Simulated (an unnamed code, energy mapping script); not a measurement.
**EuCd2P2: energy mapping under PBE+U (6 eV)**

How strongly do the moments of EuCd2P2 couple under PBE+U (6 eV)? The plan is to run several orders and fit a Heisenberg model.

Method: PBE with U = 6 eV on Eu f, ortho-atomic projectors; plane waves, U on orthogonalised atomic orbitals unless named otherwise, collinear spin, no spin–orbit coupling, in the unnamed code.

**What experiment says.**

“Optical properties and carrier localization in the layered phosphide EuCd2P2” (2022, arxiv:2209.10606) quotes from earlier work for EuCd2P2, trigonal layered P-3m1 (single crystal): ordering temperature (Neel temperature) about 11.5 K [literature value quoted in introduction].

### Step 1. The starting structure

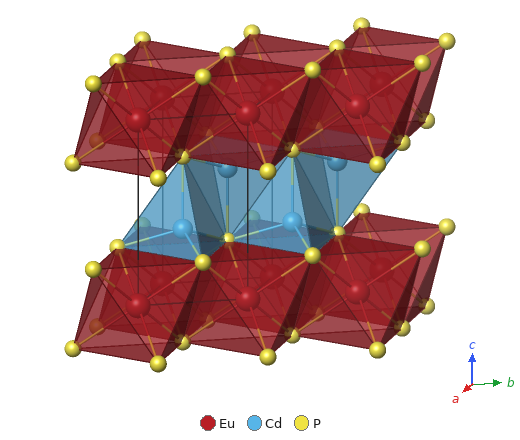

The starting structure, seen slightly off an axis (europium red, cadmium blue, phosphorus yellow). 1×2×1 cells are drawn. Some periodic images of atoms are drawn too.

Coordinates:

```cif
data_structure
_symmetry_space_group_name_H-M 'P 1'
_symmetry_Int_Tables_number 1
_cell_length_a 4.3397
_cell_length_b 4.3397
_cell_length_c 7.1326
_cell_angle_alpha 90.000
_cell_angle_beta 90.000
_cell_angle_gamma 120.000
_cell_volume 116.33
loop_
_atom_site_label
_atom_site_type_symbol
_atom_site_fract_x
_atom_site_fract_y
_atom_site_fract_z
_atom_site_occupancy
Eu1 Eu 0.00000 0.00000 0.00000 1
Cd2 Cd 0.66667 0.33333 0.36159 1
Cd3 Cd 0.33333 0.66667 0.63841 1
P4 P 0.66667 0.33333 0.75297 1
P5 P 0.33333 0.66667 0.24703 1
```

The cell comes from a database of computed structures, and need not be the one that the compound takes in experiment.

A Hubbard U penalises fractional filling of the shell. It raises the cost of virtual hops to the neighbours, so couplings that rest on such hops usually weaken.

### Step 2. Probe run

One run in the crystal's own cell, under PBE with U = 5.4 eV on Eu f, ortho-atomic projectors, shows which elements keep a moment. Transition or f elements with 0.3 μB or more enter the spin model; moments induced on other atoms do not.

Input file input.yaml:

```yaml
crystal:
  lattice:
    - [4.339728551, 0.0, 0.0]
    - [-2.169864275, 3.758315171, 0.0]
    - [0.0, 0.0, 7.13261692]
  atoms:
    - { symbol: Eu, position: [0.0, 0.0, 0.0], spin: 7.0 }
    - { symbol: Cd, position: [0.666666667, 0.333333333, 0.36159118] }
    - { symbol: Cd, position: [0.333333333, 0.666666667, 0.63840882] }
    - { symbol: P, position: [0.666666667, 0.333333333, 0.75297234] }
    - { symbol: P, position: [0.333333333, 0.666666667, 0.24702766] }
magnetization:
  spin_polarized: true
kpoints:
  mp_grid: { grid: [8, 8, 4] }
hamiltonian:
  xc: pbe
  hubbard:
    sites: [{ species: Eu, l: f, u_eff: 5.4 }]
    projectors: ortho-atomic
scf:
  occupations: { method: fermi_dirac, width: 0.1 }
output:
  eigenvalues: true
```

Started as:

```
$ dft run input.yaml --threads 4 --pin off --max-ram 8192MiB --backend cpu --events-out ev --progress --plain --runs-dir out
```

Numbers of over 12 decimals in the logs are rounded to 6 here.

What it wrote:

```text
Engine: dft, aarch64-unknown-linux-gnu
Pseudopotentials: kind: paw
Pseudopotential: Eu, paw, valence charge 17, recommended cutoff 420 eV (normal), Eu.paw
Pseudopotential: Cd, paw, valence charge 20, recommended cutoff 420 eV (normal), Cd.paw
Pseudopotential: P, paw, valence charge 5, recommended cutoff 420 eV (normal), P.paw
Functional definition: PBE
  parameter kappa = 0.804
  parameter beta = 0.066725
  exchange = pbe_x(kappa = kappa, mu = beta*pi^2/3)
  correlation = pbe_c(beta = beta)
Crystal: 5 atoms, lattice volume = 116.333 Å³
Basis set: ecut = 420 eV, 2273 PW (Γ)
Bands: 47, of which v1, the nominal top of the filled ones, is band 34 counted from 1 (33 counted from 0)
Symmetry: 12 space group operations
Space group: P-3m1 (ITA 164), of the structure as read, at distance tolerance 4.9e-5 Å
Magnetic group: BNS 164.85 (UNI 1315), of the structure as read, at distance tolerance 4.9e-5 Å
k-points: 35 of 256
Non-local potential: Eu, projectors of the file, l = 0: 3, l = 1: 2, l = 2: 2, l = 3: 3
Non-local potential: Cd, projectors of the file, l = 0: 3, l = 1: 2, l = 2: 2, l = 3: 1
Non-local potential: P, projectors of the file, l = 0: 2, l = 1: 2, l = 2: 2
PAW form: soft (Blöchl's): semilocal exchange-correlation on the pseudo side does not see the compensation charge
PAW one-centre angular grid: Eu, 590 points (default); XC on 64 Gauss nodes
PAW one-centre angular grid: Cd, 590 points (default); XC on 64 Gauss nodes
PAW one-centre angular grid: P, 110 points (default); XC on 64 Gauss nodes
Initial density: superposition of atomic densities (chi_scale 0.1, normalization cell, long waves kept (reshape's long-wave potential 0.17 eV rms))
Initial wavefunctions: pseudopotential atomic-orbital guess
Functional: x = pbe(κ = 0.804, μ = 0.219515), c = pbe(β = 0.066725)
SCF iter   1: F=—  HF=-26788.320283 eV  |F-HF|=—  |Δ(HF+E_count)|=         —  Δρ=3.40e-2 (↑3.40e-2 ↓2.34e-2)  dr2=2.46e0  dr2_m=4.57e-1  M=6.981 μB ∫|m|=7.050 μB  β_m=0.30  ethr=3.10e-3  ⟨swp⟩=6.8  Hψ=13093  notcnv=0  defer=12
preconditioner: auto → Kerker (q_TF=auto, 2.489 Å⁻¹)  [metal: Δε(μ)=0.053 eV  Ē_g=12.240 eV  σ=0.100 eV  W_gap=0.13  n_scr=34 (ndim 8)  ℏωp=24.1 eV  f_vac=0.011  D(μ)=0.36/eV (n_scr^D=0)]
spin=Collinear: Kerker preconditioning applied to the charge; magnetization (m = ρ↑ − ρ↓) channel mixes plain (no charge-response kernel on spin).
SCF iter   2: F=—  HF=-26788.462700 eV  |F-HF|=—  |Δ(HF+E_count)|=   1.42e-1  Δρ=2.56e-2 (↑2.56e-2 ↓1.66e-2)  dr2=1.55e0  dr2_m=2.34e-1  M=6.996 μB ∫|m|=7.099 μB  β_m=0.61  ethr=3.10e-3  ⟨swp⟩=2.7  Hψ=5160  notcnv=0
[...]
SCF iter   3: F=—  HF=-26789.621750 eV  |F-HF|=—  |Δ(HF+E_count)|=   3.28e-4  Δρ=1.29e-4 (↑1.29e-4 ↓8.11e-5)  dr2=2.26e-4  dr2_m=1.07e-6  M=6.999 μB ∫|m|=7.159 μB  β_m=0.34  ethr=3.03e-7  ⟨swp⟩=2.0  Hψ=5684  notcnv=0
SCF iter   4: F=—  HF=-26789.621710 eV  |F-HF|=—  |Δ(HF+E_count)|=   4.03e-5  Δρ=3.90e-5 (↑3.11e-5 ↓3.90e-5)  dr2=3.28e-5  dr2_m=3.87e-7  M=6.999 μB ∫|m|=7.159 μB  β_m=0.49  ethr=3.03e-7  ⟨swp⟩=1.5  Hψ=3527  notcnv=0
SCF iter   5: F=—  HF=-26789.621702 eV  |F-HF|=—  |Δ(HF+E_count)|=   8.10e-6  Δρ=1.53e-5 (↑1.53e-5 ↓1.28e-5)  dr2=7.10e-7  dr2_m=8.88e-8  M=6.999 μB ∫|m|=7.159 μB  β_m=0.75  ethr=4.89e-8  ⟨swp⟩=1.9  Hψ=3736  notcnv=0
SCF iter   6: F=—  HF=-26789.621702 eV  |F-HF|=—  |Δ(HF+E_count)|=   2.71e-7  Δρ=1.02e-5 (↑1.02e-5 ↓3.84e-6)  dr2=1.69e-7  dr2_m=1.61e-8  M=6.999 μB ∫|m|=7.159 μB  β_m=0.78  ethr=1.06e-9  ⟨swp⟩=2.5  Hψ=5360  notcnv=0
SCF iter   7: F=-26789.621702 eV  HF=-26789.621702 eV  |F-HF|=1.80e-9  |Δ(HF+E_count)|=   4.73e-8  Δρ=1.79e-6 (↑1.79e-6 ↓1.20e-6)  dr2=4.33e-9  dr2_m=9.25e-10  M=6.999 μB ∫|m|=7.159 μB  ethr=1.49e-10  ⟨swp⟩=6.8  Hψ=11897  notcnv=0
SCF 1 converged in 7 iterations: F = -26789.621702 eV  dr2 = 4.33e-9
[...]
SCF converged after 15 iterations (8 of them in the search for the orbital order of the open f shells)
Magnetization: 6.9992 μB (36.9996 up, 30.0004 down)
Absolute magnetization: 7.1610 μB (∫|ρ↑−ρ↓|, with the PAW one-centre terms)
Spin contamination: 0.0133 ħ² per cell (⟨S²⟩ above its minimum at these occupations)
Per-site moments (μB) at R_I (Å): [(6.884464, 1.263505), (-0.00286755, 1.087113), (-0.00286755, 1.087113), (-0.026882, 1.087113), (-0.026882, 1.087113)]
Free energy (F): -26789.621702 eV
Harris-Foulkes:  -26789.621702 eV  (|F-HF|=1.80e-9)
Internal energy: -26789.619982 eV  (E = F + TS)
E sigma→0 (E₀):  -26789.620842 eV
Entropy (-TS):   -0.001720 eV (-0.344 meV/atom)
Fermi energy:    11.150645 eV
--- Per-component energies (eV) ---
  E_band       = -892.881162
  E_kinetic    = 1499.748985
  E_local      = -9474.276527  (includes V_loc(G=0)·N_el)
  E_nonlocal   = 613.810160
  E_hartree    = 4287.208169
  E_xc         = -654.484247
  E_vxc        = -768.866672  (∫ρ·V_xc dr)
  E_hubbard    = 0.173074  (on-site DFT+U / exact-exchange correction)
  E_vhub       = -18.445979  (the Hubbard potential's part of the band-sum identity)
  E_paw        = -15695.115197  (= ΣΔE_a)
  E_vpaw       = -1319.263355  (= ΣTr[D̂ρ^β])
  E_aug_tail   = 0.000032  (compensation charges beyond the density's cutoff)
  E_ewald      = -7366.684432
  E_smearing   = -0.001720  (= −TS)
  E_closure    = -0.000000  (closes the sum)
  Σ components = -26789.621702   (vs F -26789.621702, Δ=0.00e0)
--- Band table (eV; the first three rows and the last of 70) ---
  k-point 0 ↑: bands = [... 30 lower, 9.4080, 9.4595, 9.4595, 9.5328, 10.9269, 10.9269, 10.9567, 11.3275, ... 9 higher]
  k-point 1 ↑: bands = [... 30 lower, 9.3982, 9.4618, 9.4618, 9.5328, 9.9973, 10.6867, 10.6867, 11.5164, ... 9 higher]
  k-point 2 ↑: bands = [... 30 lower, 9.4603, 9.5328, 9.5498, 9.5498, 9.6050, 10.4352, 10.4352, 11.4312, ... 9 higher]
  k-point 34 ↓: bands = [... 30 lower, 12.8231, 13.2497, 14.2617, 14.4728, 15.1253, 15.2728, 16.3991, 16.8063, ... 9 higher]
Occupation matrices written to <dir>
```

It took 18 s on 4 threads of Arm Neoverse V1, shared host; peak memory 0.64 GiB; 66 s of CPU time.

Spin moment in the sphere by atom:

```tsv
atom	spin moment in the sphere (μB)
Eu1	6.88
Cd2	0.00
Cd3	0.00
P4	-0.03
P5	-0.03
```

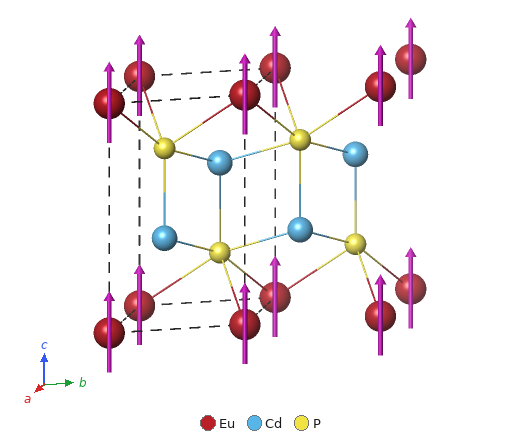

Spin moment in the sphere as arrows, the longest 6.88 μB. Up and down stand for the sign. Arrows give size and sign along the axis of quantisation, drawn up and down the page. Bonds to atoms that aren't drawn are left out. 1×2×1 cells are drawn. Some periodic images of atoms are drawn too.

The run ends ferromagnetic; Eu carries the moments.

### Step 3. One set of occupation matrices for all orders

A corrected shell can settle in several orbital fillings. One parallel run, with an occupation width a fifth wider than the orders use, therefore is to supply the occupation matrices. All orders start from them.

Changes to input.yaml since step 2:

```diff
@@ -18,6 +18,6 @@
   hubbard:
-    sites: [{ species: Eu, l: f, u_eff: 5.4 }]
+    sites: [{ species: Eu, l: f, u_eff: 6.0 }]
     projectors: ortho-atomic
 scf:
-  occupations: { method: fermi_dirac, width: 0.1 }
+  occupations: { method: fermi_dirac, width: 0.12 }
 output:
```

What it wrote:

```text
[...]
Crystal: 5 atoms, lattice volume = 116.333 Å³
Basis set: ecut = 420 eV, 2273 PW (Γ)
Bands: 47, of which v1, the nominal top of the filled ones, is band 34 counted from 1 (33 counted from 0)
Symmetry: 12 space group operations
[...]
k-points: 35 of 256
[...]
SCF iter   1: F=—  HF=-26788.228587 eV  |F-HF|=—  |Δ(HF+E_count)|=         —  Δρ=3.55e-2 (↑3.55e-2 ↓2.34e-2)  dr2=2.60e0  dr2_m=4.78e-1  M=6.982 μB ∫|m|=7.057 μB  β_m=0.30  ethr=3.10e-3  ⟨swp⟩=6.7  Hψ=13037  notcnv=0  defer=12
[...]
SCF iter   5: F=-26789.603639 eV  HF=-26789.603639 eV  |F-HF|=2.39e-9  |Δ(HF+E_count)|=   2.55e-7  Δρ=3.02e-6 (↑2.75e-6 ↓3.02e-6)  dr2=3.69e-8  dr2_m=9.43e-10  M=6.999 μB ∫|m|=7.163 μB  ethr=1.49e-10  ⟨swp⟩=6.1  Hψ=14397  notcnv=0
SCF 1 converged in 5 iterations: F = -26789.603639 eV  dr2 = 3.69e-8
[...]
SCF converged after 13 iterations (8 of them in the search for the orbital order of the open f shells)
Magnetization: 6.9988 μB (36.9994 up, 30.0006 down)
Absolute magnetization: 7.1643 μB (∫|ρ↑−ρ↓|, with the PAW one-centre terms)
[...]
Per-site moments (μB) at R_I (Å): [(6.889749, 1.263505), (-0.00313413, 1.087113), (-0.00313413, 1.087113), (-0.027315, 1.087113), (-0.027315, 1.087113)]
Free energy (F): -26789.603639 eV
[...]
Internal energy: -26789.600325 eV  (E = F + TS)
E sigma→0 (E₀):  -26789.601982 eV
Entropy (-TS):   -0.003314 eV (-0.663 meV/atom)
Fermi energy:    11.127786 eV
[...]
--- Band table (eV; the first three rows and the last of 70) ---
  k-point 0 ↑: bands = [... 30 lower, 9.2066, 9.2117, 9.2117, 9.2846, 10.8896, 10.8896, 10.9129, 11.3286, ... 9 higher]
  k-point 1 ↑: bands = [... 30 lower, 9.2110, 9.2846, 9.3688, 9.3688, 9.8999, 10.6413, 10.6413, 11.5127, ... 9 higher]
  k-point 2 ↑: bands = [... 30 lower, 9.2122, 9.2846, 9.3754, 9.5512, 9.5512, 10.3719, 10.3719, 11.4321, ... 9 higher]
  k-point 34 ↓: bands = [... 30 lower, 12.8252, 13.2515, 14.2665, 14.4771, 15.1352, 15.2785, 16.4053, 16.8187, ... 9 higher]
Occupation matrices written to <dir>
```

Run time: 17 s. Hardware: 4 threads; peak memory 0.63 GiB.

Numbers from this step:

| Quantity | Value |
| --- | --- |
| final state | ferromagnetic |
| electrons in the corrected shells | 6.963 e |
| largest moment | 6.89 μB |

### Step 4. Run 1 (parallel; cell A, 10 atoms)

The parallel order is the zero of energy for this cell and mesh.

Input file input.yaml:

```yaml
crystal:
  lattice:
    - [-4.339728551, 0.0, 0.0]
    - [1.0e-09, 7.516630342, 0.0]
    - [2.169864275, -3.758315171, -7.13261692]
  atoms:
    - { symbol: Eu, position: [0.0, 0.0, 0.0], spin: 7.0 }
    - { symbol: Eu, position: [0.5, 0.5, 0.0], spin: 7.0 }
    - { symbol: Cd, position: [0.31920441, 0.985871076, 0.63840882] }
    - { symbol: Cd, position: [0.81920441, 0.485871077, 0.63840882] }
    - { symbol: Cd, position: [0.68079559, 0.014128924, 0.36159118] }
    - { symbol: Cd, position: [0.18079559, 0.514128923, 0.36159118] }
    - { symbol: P, position: [0.12351383, 0.790180496, 0.24702766] }
    - { symbol: P, position: [0.62351383, 0.290180497, 0.24702766] }
    - { symbol: P, position: [0.87648617, 0.209819504, 0.75297234] }
    - { symbol: P, position: [0.37648617, 0.709819503, 0.75297234] }
magnetization:
  spin_polarized: true
kpoints:
  mp_grid: { grid: [7, 5, 7] }
hamiltonian:
  xc: pbe
  hubbard:
    sites:
      - { species: Eu, l: f, u_eff: 6.0 }
      - { site: 0, l: f, u_eff: 6.0, starting_ns: [{ spin: up, occupation_matrix: eu1_major }, { spin: down, occupation_matrix: eu1_minor }] }
      - { site: 1, l: f, u_eff: 6.0, starting_ns: [{ spin: up, occupation_matrix: eu1_major }, { spin: down, occupation_matrix: eu1_minor }] }
    projectors: ortho-atomic
    occupation_matrices:
      eu1_major:
        matrix:
          - [0.995, 0.0, 0.0, 0.0, 0.0, 0.0, 0.002]
          - [0.0, 0.993, 0.0, 0.0, -0.002, 0.0, 0.0]
          - [0.0, 0.0, 0.993, -0.002, 0.0, 0.0, 0.0]
          - [0.0, 0.0, -0.002, 0.992, 0.0, 0.0, 0.0]
          - [0.0, -0.002, 0.0, 0.0, 0.992, 0.0, 0.0]
          - [0.0, 0.0, 0.0, 0.0, 0.0, 0.995, 0.0]
          - [0.002, 0.0, 0.0, 0.0, 0.0, 0.0, 0.992]
      eu1_minor:
        matrix:
          - [0.002, 0.0, 0.0, 0.0, 0.0, 0.0, -0.001]
          - [0.0, 0.001, 0.0, 0.0, 0.0, 0.0, 0.0]
          - [0.0, 0.0, 0.001, 0.0, 0.0, 0.0, 0.0]
          - [0.0, 0.0, 0.0, 0.003, 0.0, 0.0, 0.0]
          - [0.0, 0.0, 0.0, 0.0, 0.003, 0.0, 0.0]
          - [0.0, 0.0, 0.0, 0.0, 0.0, 0.001, 0.0]
          - [-0.001, 0.0, 0.0, 0.0, 0.0, 0.0, 0.002]
scf:
  occupations: { method: fermi_dirac, width: 0.1 }
output:
  eigenvalues: true
  write_density: true
  write_potential: true
  elf: true
  volumetric_format: npy
```

What it wrote:

```text
[...]
Crystal: 10 atoms, lattice volume = 232.667 Å³
Basis set: ecut = 420 eV, 4545 PW (Γ)
Bands: 89, of which v1, the nominal top of the filled ones, is band 67 counted from 1 (66 counted from 0)
Symmetry: 8 space group operations
[...]
k-points: 72 of 245
[...]
Starting moments: Σ|m| = 14 μB on 2 of 10 sites
[...]
SCF iter   1: F=—  HF=-53579.380077 eV  |F-HF|=—  |Δ(HF+E_count)|=         —  Δρ=1.93e-1 (↑1.93e-1 ↓1.45e-1)  dr2=2.09e1  dr2_m=5.99e1  M=14.002 μB ∫|m|=15.127 μB  β_m=1.00  ethr=3.10e-3  ⟨swp⟩=6.8  Hψ=47326  notcnv=0
[...]
SCF iter   5: F=—  HF=-53576.588111 eV  |F-HF|=—  |Δ(HF+E_count)|=    3.63e0  Δρ=3.39e-3 (↑3.39e-3 ↓2.32e-3)  dr2=1.64e-2  dr2_m=1.49e-2  M=13.999 μB ∫|m|=14.336 μB  β_m=0.30  ethr=9.90e-5  ⟨swp⟩=2.5  Hψ=21883  notcnv=0  defer=1054
[...]
spin-set hold released at iteration 5 (site moments contracting): the magnetisation degrees of freedom join the quasi-Newton model from the next iteration; the mixer history was flushed
SCF iter   6: F=—  HF=-53577.766139 eV  |F-HF|=—  |Δ(HF+E_count)|=    1.18e0  Δρ=2.78e-3 (↑2.01e-3 ↓2.78e-3)  dr2=8.69e-3  dr2_m=1.10e-2  M=13.999 μB ∫|m|=14.335 μB  β_m=0.65  ethr=1.23e-5  ⟨swp⟩=2.9  Hψ=21704  notcnv=0  defer=1053
[...]
SCF iter  13: F=-53579.207994 eV  HF=-53579.207994 eV  |F-HF|=1.89e-8  |Δ(HF+E_count)|=   4.13e-7  Δρ=1.74e-6 (↑1.63e-6 ↓1.74e-6)  dr2=3.24e-8  dr2_m=1.53e-9  M=13.999 μB ∫|m|=14.325 μB  ethr=7.46e-11  ⟨swp⟩=17.6  Hψ=66927  notcnv=0
SCF 1 converged in 13 iterations: F = -53579.207994 eV  dr2 = 3.24e-8
[...]
SCF converged after 13 iterations
Magnetization: 13.9988 μB (73.9994 up, 60.0006 down)
Absolute magnetization: 14.3281 μB (∫|ρ↑−ρ↓|, with the PAW one-centre terms)
[...]
Per-site moments (μB) at R_I (Å): [(6.889861, 1.263505), (6.889861, 1.263505), (-0.00313053, 1.087113), (-0.00313053, 1.087113), (-0.00313053, 1.087113), (-0.00313053, 1.087113), (-0.027130, 1.087113), (-0.027130, 1.087113), (-0.027130, 1.087113), (-0.027130, 1.087113)]
Free energy (F): -53579.207994 eV
[...]
Internal energy: -53579.205391 eV  (E = F + TS)
E sigma→0 (E₀):  -53579.206692 eV
Entropy (-TS):   -0.002603 eV (-0.260 meV/atom)
Fermi energy:    11.138777 eV
[...]
--- Specified on-site occupations, and those of the state reported ---
  electrons in the specified blocks: 13.9300 specified, 13.9272 found
  site 0 (l=f) ↓: largest change of an orbital's occupation 0.0008; electrons 0.0130 specified, 0.0116 found; spectral distance 0.0010
[...]
site 1 (l=f) ↑: largest change of an orbital's occupation 0.0005; electrons 6.9520 specified, 6.9520 found; spectral distance 0.0004
[...]
--- Band table (eV; the first three rows and the last of 144) ---
  k-point 0 ↑: bands = [... 63 lower, 9.2128, 9.2128, 9.2289, 9.2349, 9.2596, 9.2858, 10.0051, 10.1497, ... 18 higher]
  k-point 1 ↑: bands = [... 63 lower, 9.2287, 9.2349, 9.2583, 9.2708, 9.2708, 9.2858, 9.8967, 9.9297, ... 18 higher]
  k-point 2 ↑: bands = [... 63 lower, 9.2272, 9.2347, 9.2528, 9.2858, 9.4050, 9.4050, 9.5167, 9.7440, ... 18 higher]
  k-point 71 ↓: bands = [... 63 lower, 13.0334, 13.3318, 13.7992, 13.8060, 13.9999, 14.9651, 15.3141, 16.1918, ... 18 higher]
Occupation matrices written to <dir>
```

Elapsed: 95 s, on 4 threads; peak memory 2.5 GiB; 6 min of CPU time.

Spin moment in the sphere by atom:

```tsv
atom	spin moment in the sphere (μB)
Eu1	6.89
Eu2	6.89
Cd3	0.00
Cd4	0.00
Cd5	0.00
Cd6	0.00
P7	-0.03
P8	-0.03
P9	-0.03
P10	-0.03
```

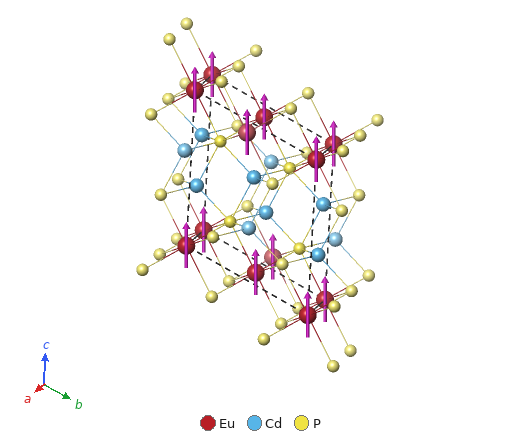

Spin moment in the sphere as arrows, the longest 6.89 μB. Up and down stand for the sign. Arrows give size and sign along the axis of quantisation, drawn up and down the page. Some periodic images of atoms are drawn too.

The run ends ferromagnetic.

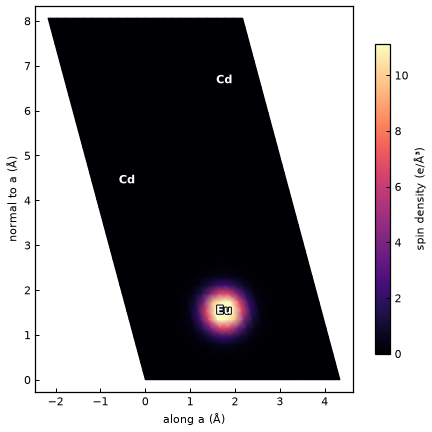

Spin density in the ac plane at fractional y = 0.000, with atoms of Eu and Cd within 0.2 Å of it. The map starts off the cell's origin, so that atoms lie inside it.

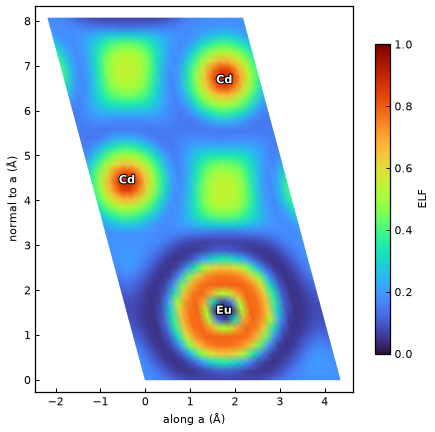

ELF in the ac plane at fractional y = 0.000, with atoms of Eu and Cd within 0.2 Å of it. It is the smooth field of the valence electrons, not physical close to the nuclei. The map starts off the cell's origin, so that atoms lie inside it.

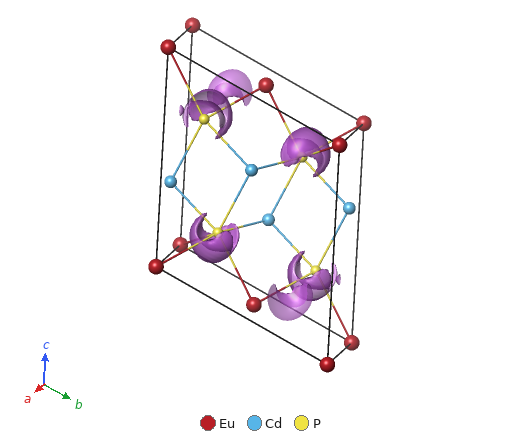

Surface of ELF = 0.83. Bonds to atoms that aren't drawn are left out.

(Part 1 of 3 ends here.)

[Logs and program files are shortened in this print: banners, set-up blocks, solver, clock and traceback lines can be left out without a mark of their own.]

[Logs are printed without paths, hosts, clocks, repeated set-up lines and the standing remarks that a program may print on its own settings, such as how far it seeks lower states.]

[Hosts, paths, dates, database ids (printed as entryN), source tags and the programs' standing remarks are cut or masked in the printed files.]

[Where a cell is said to come from a database of computed structures, the database is the Materials Project.]
